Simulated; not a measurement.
# SrAl2 with a Sr vacancy: spectral function in the small cell's zone, part 2 of 4

Aim: the bands of SrAl2 with a Sr vacancy unfolded onto the small cell's zone, to see what the defect does to them.

DFT, r2SCAN, plane-wave PAW, default files, scalar-relativistic.

So far. Step 2 (The host crystal): At the Fermi level the DOS is 2.70 states/eV a cell.

### 3. Relaxation

System of this step: Sr7Al16. The cell holds 23 atoms: 7 Sr and 16 Al. Its edges and angles: a = 8.257 Å, b = 8.257 Å, c = 8.257 Å, α = 90.0°, β = 90.0°, γ = 90.0°. It derives from SrAl2. How the cell was made: vacancy; removed: Sr. Nearest the centre at fractional (0.500, 0.000, 0.000): Al8 at 3.42 Å, Al12 at 3.42 Å, Al11 at 3.42 Å, Al15 at 3.42 Å, Al14 at 3.42 Å, Al9 at 3.42 Å, Al18 at 3.42 Å, Al17 at 3.42 Å.

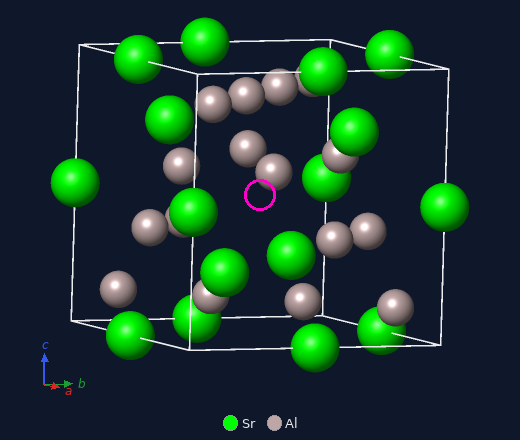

The cell of this step (strontium green, aluminium light grey). A ring marks the centre wherever it is empty. Some periodic images of atoms are drawn too.

Atoms near a foreign or missing neighbour move off the ideal sites, so they are relaxed first.

File input.yaml:

```yaml
crystal:
  lattice:
    - [8.2574939318, 0.0, 0.0]
    - [0.0, 8.2574939318, 0.0]
    - [0.0, 0.0, 8.2574939318]
  atoms:
    - { symbol: Sr, position: [0.75, 0.75, 0.75] }
    - { symbol: Sr, position: [0.25, 0.25, 0.75] }
    - { symbol: Sr, position: [0.25, 0.75, 0.25] }
    - { symbol: Sr, position: [0.75, 0.25, 0.25] }
    - { symbol: Sr, position: [0.5, 0.5, 0.5] }
    - { symbol: Sr, position: [0.0, 0.0, 0.5] }
    - { symbol: Sr, position: [0.0, 0.5, 0.0] }
    - { symbol: Al, position: [0.375, 0.375, 0.125] }
    - { symbol: Al, position: [0.875, 0.875, 0.125] }
    - { symbol: Al, position: [0.875, 0.375, 0.625] }
    - { symbol: Al, position: [0.375, 0.875, 0.625] }
    - { symbol: Al, position: [0.375, 0.125, 0.375] }
    - { symbol: Al, position: [0.875, 0.625, 0.375] }
    - { symbol: Al, position: [0.875, 0.125, 0.875] }
    - { symbol: Al, position: [0.375, 0.625, 0.875] }
    - { symbol: Al, position: [0.125, 0.375, 0.375] }
    - { symbol: Al, position: [0.625, 0.875, 0.375] }
    - { symbol: Al, position: [0.625, 0.375, 0.875] }
    - { symbol: Al, position: [0.125, 0.875, 0.875] }
    - { symbol: Al, position: [0.125, 0.125, 0.125] }
    - { symbol: Al, position: [0.625, 0.625, 0.125] }
    - { symbol: Al, position: [0.625, 0.125, 0.625] }
    - { symbol: Al, position: [0.125, 0.625, 0.625] }
kpoints:
  mp_grid: { grid: [4, 4, 4] }
scf:
  occupations: { method: fermi_dirac, width: 0.05 }
  n_extra_bands: 24
hamiltonian:
  xc: r2scan
  pseudopotentials: { kind: paw }
output:
  forces: true
relax:
  f_tol: 0.04
  max_steps: 40
```

On the command line:

```bash
dft run input.yaml --threads 4 --pin off --max-ram 12288MiB --backend cpu --events-out ev --progress --plain --runs-dir out
```

Numbers of over 12 decimals in the logs are rounded to 6 here.

Log:

```text
[...]
Crystal: 23 atoms, lattice volume = 563.047 Å³
Basis set: ecut = 500 eV, 14243 PW (Γ), exchange–correlation on 256×256×256 points (64 copies of the dense FFT grid, shifted against one another)
Bands: 83, of which v1, the nominal top of the filled ones, is band 59 counted from 1 (58 counted from 0)
Symmetry: 24 space group operations
[...]
k-points: 10 of 64 (time reversal used)
[...]
SCF iter   1: F=—  HF=-33536.512040 eV  |F-HF|=—  |Δ(HF+E_count)|=         —  Δρ=2.70e-3  dr2=6.18e-2  dr2_τ=8.72e-2  ethr=1.77e-3  ⟨swp⟩=12.7  Hψ=5510  notcnv=0  defer=46
[...]
SCF iter   6: F=-33537.037389 eV  HF=-33537.037390 eV  |F-HF|=8.80e-7  |Δ(HF+E_count)|=   7.15e-6  Δρ=1.18e-5  dr2=3.85e-6  dr2_τ=1.06e-8  ethr=2.20e-8  ⟨swp⟩=3.0  Hψ=2924  notcnv=0
SCF 1 converged in 6 iterations: F = -33537.037389 eV  dr2 = 3.85e-6
[...]
relax step   1: F+E_penalty+E_count = -33537.03738889 eV  Δ(F+E_penalty+E_count) = +0.000e0 eV  max|allowed force component| = 3.611e-1 eV/Å  Δτ_max = 0.0000 Å  (6 SCF iters, dr2 threshold 4.00e-5 eV, accepted)
[...]
iter 1 solved again at ethr=1.17e-3 eV; its pass at ethr=3.10e-3 eV (dr2=1.38e0 eV) is discarded
[...]
SCF iter   7: F=-33537.267679 eV  HF=-33537.267682 eV  |F-HF|=2.36e-6  |Δ(HF+E_count)|=   2.09e-6  Δρ=1.50e-5  dr2=7.22e-6  dr2_τ=5.27e-8  ethr=6.91e-9  ⟨swp⟩=5.0  Hψ=2779  notcnv=0
SCF 2 converged in 7 iterations: F = -33537.267679 eV  dr2 = 7.22e-6
relax step   2: F+E_penalty+E_count = -33537.26767933 eV  Δ(F+E_penalty+E_count) = -2.303e-1 eV  max|allowed force component| = 7.477e-2 eV/Å  Δτ_max = 0.1950 Å  (7 SCF iters, dr2 threshold 8.15e-6 eV, accepted)
SCF iter   1: F=—  HF=-33537.263801 eV  |F-HF|=—  |Δ(HF+E_count)|=         —  Δρ=8.49e-4  dr2=6.99e-3  dr2_τ=6.33e-2  ethr=1.12e-3  ⟨swp⟩=3.5  Hψ=1491  notcnv=0  defer=113
[...]
SCF iter   8: F=-33537.294049 eV  HF=-33537.294049 eV  |F-HF|=1.63e-9  |Δ(HF+E_count)|=   2.96e-8  Δρ=7.85e-7  dr2=7.95e-9  dr2_τ=6.10e-10  ethr=8.47e-11  ⟨swp⟩=5.0  Hψ=2613  notcnv=0
SCF 3 converged in 8 iterations: F = -33537.294049 eV  dr2 = 7.95e-9
[...]
relax step   3: F+E_penalty+E_count = -33537.29404874 eV  Δ(F+E_penalty+E_count) = -2.637e-2 eV  max|allowed force component| = 2.656e-2 eV/Å  Δτ_max = 0.0314 Å  (8 SCF iters, accepted)
[...]
SCF iter   2: F=-33537.294049 eV  HF=-33537.294049 eV  |F-HF|=1.24e-9  |Δ(HF+E_count)|=   4.92e-9  Δρ=5.19e-7  dr2=4.67e-9  dr2_τ=1.09e-10  ethr=6.67e-12  ⟨swp⟩=3.0  Hψ=1892  notcnv=0
SCF 4 converged in 2 iterations: F = -33537.294049 eV  dr2 = 4.67e-9
SCF converged after 2 iterations
Free energy (F): -33537.294049 eV
[...]
Internal energy: -33537.170177 eV  (E = F + TS)
E sigma→0 (E₀):  -33537.232113 eV
Entropy (-TS):   -0.123872 eV (-5.386 meV/atom)
Fermi energy:    6.834628 eV
[...]
--- Forces (eV/Å), atoms counted from 1 ---
  atom   1  Sr    -0.00332555     0.00332555     0.00332555
  atom   2  Sr     0.00332555    -0.00332555     0.00332555
  atom   3  Sr     0.00332555     0.00332555    -0.00332555
  atom   4  Sr    -0.00332555    -0.00332555    -0.00332555
  atom   5  Sr    -0.00000000    -0.00000000     0.00000000
  atom   6  Sr    -0.00000000    -0.00000000    -0.00000000
  atom   7  Sr    -0.00000000     0.00000000     0.00000000
  atom   8  Al    -0.01303133     0.02656211     0.01303133
  atom   9  Al     0.02656211    -0.01303133     0.01303133
  atom  10  Al    -0.00563507    -0.00563507     0.00563507
  atom  11  Al    -0.01303133    -0.01303133    -0.02656211
  atom  12  Al    -0.01303133     0.01303133     0.02656211
  atom  13  Al    -0.00563507     0.00563507    -0.00563507
  atom  14  Al     0.02656211     0.01303133    -0.01303133
  atom  15  Al    -0.01303133    -0.02656211    -0.01303133
  atom  16  Al     0.00563507    -0.00563507    -0.00563507
  atom  17  Al     0.01303133    -0.01303133     0.02656211
  atom  18  Al     0.01303133     0.02656211    -0.01303133
  atom  19  Al    -0.02656211    -0.01303133    -0.01303133
  atom  20  Al    -0.02656211     0.01303133     0.01303133
  atom  21  Al     0.01303133    -0.02656211     0.01303133
  atom  22  Al     0.01303133     0.01303133    -0.02656211
  atom  23  Al     0.00563507     0.00563507     0.00563507
  max |Σ_I F_I| component: 2.17e-17 eV/Å
--- Relaxed structure (3 steps of the walk, 3 accepted, 0 SCFs on fresh bases) ---
  F+E_penalty+E_count = -33537.29404874 eV   max|allowed force component| = 2.656e-2 eV/Å
  atoms:
    - { symbol: Sr, position: [0.734848, 0.765152, 0.765152] }
    - { symbol: Sr, position: [0.265152, 0.234848, 0.765152] }
    - { symbol: Sr, position: [0.265152, 0.765152, 0.234848] }
    - { symbol: Sr, position: [0.734848, 0.234848, 0.234848] }
    - { symbol: Sr, position: [0.500000, 0.500000, 0.500000] }
    - { symbol: Sr, position: [0, -1.1645666296725082e-19, 0.500000] }
    - { symbol: Sr, position: [0, 0.500000, 0] }
    - { symbol: Al, position: [0.373127, 0.378105, 0.126873] }
    - { symbol: Al, position: [0.878105, 0.873127, 0.126873] }
    - { symbol: Al, position: [0.875622, 0.375622, 0.624378] }
    - { symbol: Al, position: [0.373127, 0.873127, 0.621895] }
    - { symbol: Al, position: [0.373127, 0.126873, 0.378105] }
    - { symbol: Al, position: [0.875622, 0.624378, 0.375622] }
    - { symbol: Al, position: [0.878105, 0.126873, 0.873127] }
    - { symbol: Al, position: [0.373127, 0.621895, 0.873127] }
    - { symbol: Al, position: [0.124378, 0.375622, 0.375622] }
    - { symbol: Al, position: [0.626873, 0.873127, 0.378105] }
    - { symbol: Al, position: [0.626873, 0.378105, 0.873127] }
    - { symbol: Al, position: [0.121895, 0.873127, 0.873127] }
    - { symbol: Al, position: [0.121895, 0.126873, 0.126873] }
    - { symbol: Al, position: [0.626873, 0.621895, 0.126873] }
    - { symbol: Al, position: [0.626873, 0.126873, 0.621895] }
    - { symbol: Al, position: [0.124378, 0.624378, 0.624378] }
```

The job ended after 27 s (4 threads of Intel Xeon 6975P-C (Granite Rapids), shared host; peak memory 2.3 GiB).

Relaxation path:

```
step  energy less that of the first step (eV)  largest force component (eV/Å)
   1                                   0.0000                          0.3611
   2                                  -0.2303                          0.0748
   3                                  -0.2567                          0.0266
```

Forces are held to the 24 operations that the run works with; a distortion that breaks them can't arise in this run.

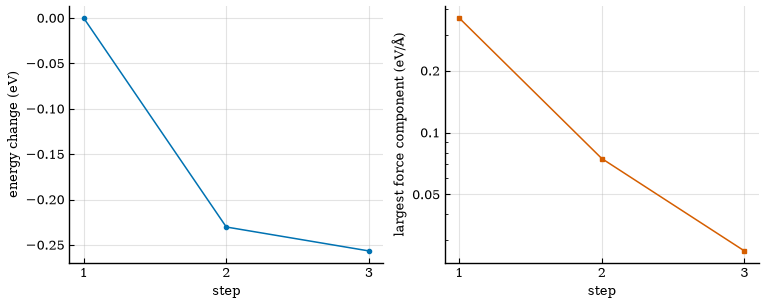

Energy and largest force along the relaxation.

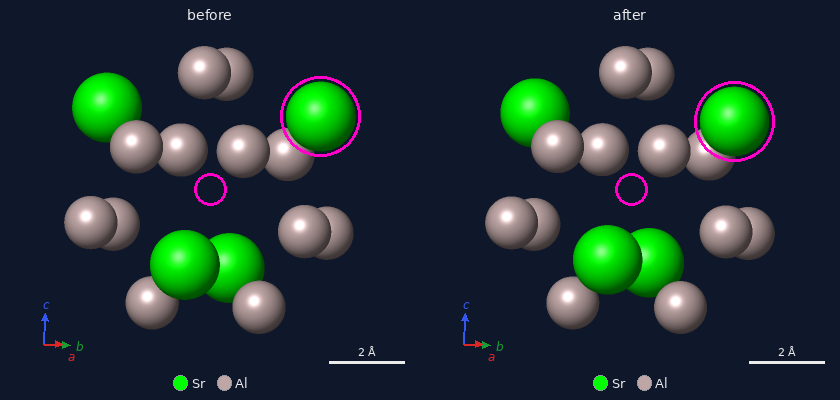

Before and after: the atoms that start within 5 Å of the centre. Sr4, which moves most, is ringed if it is among them. A ring with no atom in it marks the empty centre.

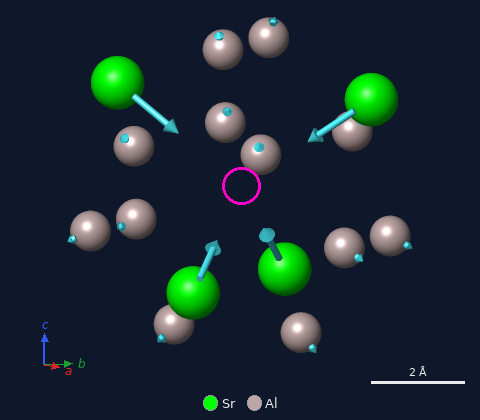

Displacements in the relaxation near the centre, exaggerated; the longest in the cell stands for 0.22 Å. A ring marks the centre wherever it is empty.

The atoms that moved most (Å):

```
atom      dx      dy      dz  length
 Sr4  -0.125  -0.125  -0.125   0.217
 Sr2   0.125  -0.125   0.125   0.217
 Sr3   0.125   0.125  -0.125   0.217
 Sr1  -0.125   0.125   0.125   0.217
Al21   0.015  -0.026   0.015   0.034
Al22   0.015   0.015  -0.026   0.034
Al20  -0.026   0.015   0.015   0.034
Al15  -0.015  -0.026  -0.015   0.034
```

The relaxed structure:

```cif
data_structure
_symmetry_space_group_name_H-M 'P 1'
_symmetry_Int_Tables_number 1
_cell_length_a 8.2575
_cell_length_b 8.2575
_cell_length_c 8.2575
_cell_angle_alpha 90.000
_cell_angle_beta 90.000
_cell_angle_gamma 90.000
_cell_volume 563.05
loop_
_atom_site_label
_atom_site_type_symbol
_atom_site_fract_x
_atom_site_fract_y
_atom_site_fract_z
_atom_site_occupancy
Sr1 Sr 0.73485 0.76515 0.76515 1
Sr2 Sr 0.26515 0.23485 0.76515 1
Sr3 Sr 0.26515 0.76515 0.23485 1
Sr4 Sr 0.73485 0.23485 0.23485 1
Sr5 Sr 0.50000 0.50000 0.50000 1
Sr6 Sr 0.00000 0.00000 0.50000 1
Sr7 Sr 0.00000 0.50000 0.00000 1
Al8 Al 0.37313 0.37811 0.12687 1
Al9 Al 0.87811 0.87313 0.12687 1
Al10 Al 0.87562 0.37562 0.62438 1
Al11 Al 0.37313 0.87313 0.62189 1
Al12 Al 0.37313 0.12687 0.37811 1
Al13 Al 0.87562 0.62438 0.37562 1
Al14 Al 0.87811 0.12687 0.87313 1
Al15 Al 0.37313 0.62189 0.87313 1
Al16 Al 0.12438 0.37562 0.37562 1
Al17 Al 0.62687 0.87313 0.37811 1
Al18 Al 0.62687 0.37811 0.87313 1
Al19 Al 0.12189 0.87313 0.87313 1
Al20 Al 0.12189 0.12687 0.12687 1
Al21 Al 0.62687 0.62189 0.12687 1
Al22 Al 0.62687 0.12687 0.62189 1
Al23 Al 0.12438 0.62438 0.62438 1
```

This step gave:

```
free energy             : -33537.2940 eV
energy at zero smearing : -33537.2321 eV
smearing term TS        : 0.1239 eV
Fermi energy            : 6.835 eV
symmetry operations     : 24
```

The relaxation ends 11 meV an atom lower, with a largest force component of 0.027 eV/Å.

### 4. Effective bands

The supercell folds the bands of 4 small cells together. Projecting each state on the small cell's wave vectors undoes that and gives the initial-state part of what angle-resolved photoemission maps, without matrix elements.

File input.yaml:

```yaml
crystal:
  lattice:
    - [8.2574939318, 0.0, 0.0]
    - [0.0, 8.2574939318, 0.0]
    - [0.0, 0.0, 8.2574939318]
  atoms:
    - { symbol: Sr, position: [0.7348475081, 0.7651524919, 0.7651524919] }
    - { symbol: Sr, position: [0.2651524919, 0.2348475081, 0.7651524919] }
    - { symbol: Sr, position: [0.2651524919, 0.7651524919, 0.2348475081] }
    - { symbol: Sr, position: [0.7348475081, 0.2348475081, 0.2348475081] }
    - { symbol: Sr, position: [0.5, 0.5, 0.5] }
    - { symbol: Sr, position: [0.0, 0.0, 0.5] }
    - { symbol: Sr, position: [0.0, 0.5, 0.0] }
    - { symbol: Al, position: [0.3731267657, 0.3781053832, 0.1268732343] }
    - { symbol: Al, position: [0.8781053832, 0.8731267657, 0.1268732343] }
    - { symbol: Al, position: [0.8756220017, 0.3756220017, 0.6243779983] }
    - { symbol: Al, position: [0.3731267657, 0.8731267657, 0.6218946168] }
    - { symbol: Al, position: [0.3731267657, 0.1268732343, 0.3781053832] }
    - { symbol: Al, position: [0.8756220017, 0.6243779983, 0.3756220017] }
    - { symbol: Al, position: [0.8781053832, 0.1268732343, 0.8731267657] }
    - { symbol: Al, position: [0.3731267657, 0.6218946168, 0.8731267657] }
    - { symbol: Al, position: [0.1243779983, 0.3756220017, 0.3756220017] }
    - { symbol: Al, position: [0.6268732343, 0.8731267657, 0.3781053832] }
    - { symbol: Al, position: [0.6268732343, 0.3781053832, 0.8731267657] }
    - { symbol: Al, position: [0.1218946168, 0.8731267657, 0.8731267657] }
    - { symbol: Al, position: [0.1218946168, 0.1268732343, 0.1268732343] }
    - { symbol: Al, position: [0.6268732343, 0.6218946168, 0.1268732343] }
    - { symbol: Al, position: [0.6268732343, 0.1268732343, 0.6218946168] }
    - { symbol: Al, position: [0.1243779983, 0.6243779983, 0.6243779983] }
kpoints:
  mp_grid: { grid: [4, 4, 4] }
scf:
  occupations: { method: fermi_dirac, width: 0.05 }
  n_extra_bands: 28
hamiltonian:
  xc: r2scan
  pseudopotentials: { kind: paw }
output:
  forces: true
  stress: true
  dos:
    projected:
      site_lists:
        Sr1: [0, 1, 2, 3]
        Sr5: [4, 5, 6]
        Al8: [7, 8, 10, 11, 13, 14, 16, 17, 18, 19, 20, 21]
        Al10: [9, 12, 15, 22]
    de: 0.05
    e_range: [-30, 12]
    method: { smearing: { sigma: 0.1, scheme: gaussian } }
  eigenstates:
    kpoints:
      - [0.0, 0.0, 0.0]
      - [0.0, 0.1, 0.0]
      - [0.0, 0.2, 0.0]
      - [0.0, 0.3, 0.0]
      - [0.0, 0.4, 0.0]
      - [0.0, 0.5, 0.0]
      # [... 32 more points ...]
      - [0.25, 0.0, 0.0]
      - [0.125, 0.0, 0.0]
    e_range: [-9.0, 4.0]
    unfold: { supercell_matrix: [[-1, 1, 1], [1, -1, 1], [1, 1, -1]] }
```

Log:

```text
[...]
Crystal: 23 atoms, lattice volume = 563.047 Å³
Basis set: ecut = 500 eV, 14243 PW (Γ), exchange–correlation on 256×256×256 points (64 copies of the dense FFT grid, shifted against one another)
Bands: 87, of which v1, the nominal top of the filled ones, is band 59 counted from 1 (58 counted from 0)
Symmetry: 24 space group operations
[...]
k-points: 10 of 64 (time reversal used)
[...]
SCF iter   1: F=—  HF=-33536.770742 eV  |F-HF|=—  |Δ(HF+E_count)|=         —  Δρ=2.75e-3  dr2=6.33e-2  dr2_τ=8.76e-2  ethr=1.77e-3  ⟨swp⟩=11.0  Hψ=5667  notcnv=0  defer=82
[...]
SCF iter   7: F=-33537.294049 eV  HF=-33537.294049 eV  |F-HF|=2.98e-9  |Δ(HF+E_count)|=   2.39e-7  Δρ=1.92e-6  dr2=3.90e-8  dr2_τ=8.09e-10  ethr=8.47e-11  ⟨swp⟩=16.4  Hψ=5801  notcnv=0
SCF 1 converged in 7 iterations: F = -33537.294049 eV  dr2 = 3.90e-8
[...]
NSCF: frozen V_eff on 40 k-points
SCF converged after 7 iterations
Free energy (F): -33537.294049 eV
[...]
Internal energy: -33537.170177 eV  (E = F + TS)
E sigma→0 (E₀):  -33537.232113 eV
Entropy (-TS):   -0.123871 eV (-5.386 meV/atom)
Fermi energy:    6.834636 eV
[...]
--- Forces (eV/Å), atoms counted from 1 ---
  atom   1  Sr    -0.00334237     0.00334237     0.00334237
  atom   2  Sr     0.00334237    -0.00334237     0.00334237
  atom   3  Sr     0.00334237     0.00334237    -0.00334237
  atom   4  Sr    -0.00334237    -0.00334237    -0.00334237
  atom   5  Sr    -0.00000000    -0.00000000     0.00000000
  atom   6  Sr    -0.00000000    -0.00000000    -0.00000000
  atom   7  Sr    -0.00000000     0.00000000     0.00000000
  atom   8  Al    -0.01302782     0.02656199     0.01302782
  atom   9  Al     0.02656199    -0.01302782     0.01302782
  atom  10  Al    -0.00563951    -0.00563951     0.00563951
  atom  11  Al    -0.01302782    -0.01302782    -0.02656199
  atom  12  Al    -0.01302782     0.01302782     0.02656199
  atom  13  Al    -0.00563951     0.00563951    -0.00563951
  atom  14  Al     0.02656199     0.01302782    -0.01302782
  atom  15  Al    -0.01302782    -0.02656199    -0.01302782
  atom  16  Al     0.00563951    -0.00563951    -0.00563951
  atom  17  Al     0.01302782    -0.01302782     0.02656199
  atom  18  Al     0.01302782     0.02656199    -0.01302782
  atom  19  Al    -0.02656199    -0.01302782    -0.01302782
  atom  20  Al    -0.02656199     0.01302782     0.01302782
  atom  21  Al     0.01302782    -0.02656199     0.01302782
  atom  22  Al     0.01302782     0.01302782    -0.02656199
  atom  23  Al     0.00563951     0.00563951     0.00563951
  max |Σ_I F_I| component: 1.91e-17 eV/Å
--- Stress (GPa, compression-positive) ---
       -0.718749       0.000000       0.000000
        0.000000      -0.718749       0.000000
        0.000000       0.000000      -0.718749
  P = ⅓ Tr σ = -0.7187 GPa (-7.187 kbar)
--- Band table (eV; the first three rows and the last of 10) ---
  k-point 0: bands = [... 55 lower, 5.7244, 7.5108, 7.6956, 7.6956, 7.6956, 8.0416, 8.0416, 8.3103, ... 24 higher]
  k-point 1: bands = [... 55 lower, 6.2334, 6.7702, 7.0069, 7.0069, 7.0240, 7.2700, 7.6221, 7.7435, ... 24 higher]
  k-point 2: bands = [... 55 lower, 6.1665, 6.2051, 6.3879, 6.5155, 6.5155, 6.8317, 6.8317, 6.9262, ... 24 higher]
  k-point 9: bands = [... 55 lower, 5.7600, 7.5718, 7.5718, 7.5718, 7.6357, 7.6357, 7.8607, 7.8607, ... 24 higher]
```

Wall time 60 s (4 threads); peak memory 3.3 GiB; 4 min of CPU time.

Numbers from this step:

```
pressure                                       : -0.7187 GPa
share of occupied states in no projected shell : 0.0221 of the occupied states in the window
DOS at the Fermi level                         : 15.84 states/eV/cell
```

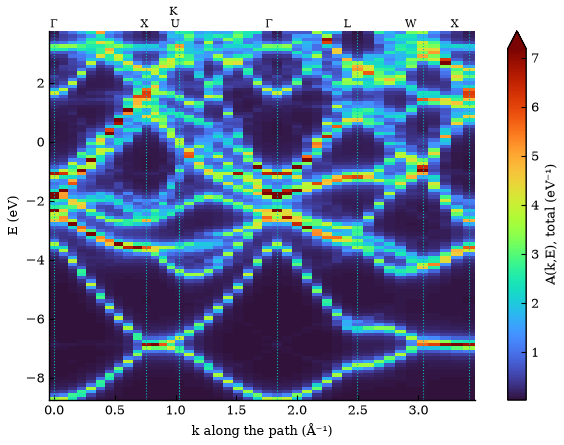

A(k,E), total over k along the path and E. Zero: Fermi level.

(Part 2 of 4 ends here.)

[Logs are printed without paths, hosts, clocks, repeated set-up lines and the standing remarks that a program may print on its own settings, such as how far it seeks lower states.]

[Hosts, paths, dates, database ids (printed as entryN), source tags and the programs' standing remarks are cut or masked in the printed files.]

[Maps of the electrostatic potential energy from the program leave out the sawtooth potential of an applied field or a dipole correction, so their vacuum need not be flat; work functions include it.]
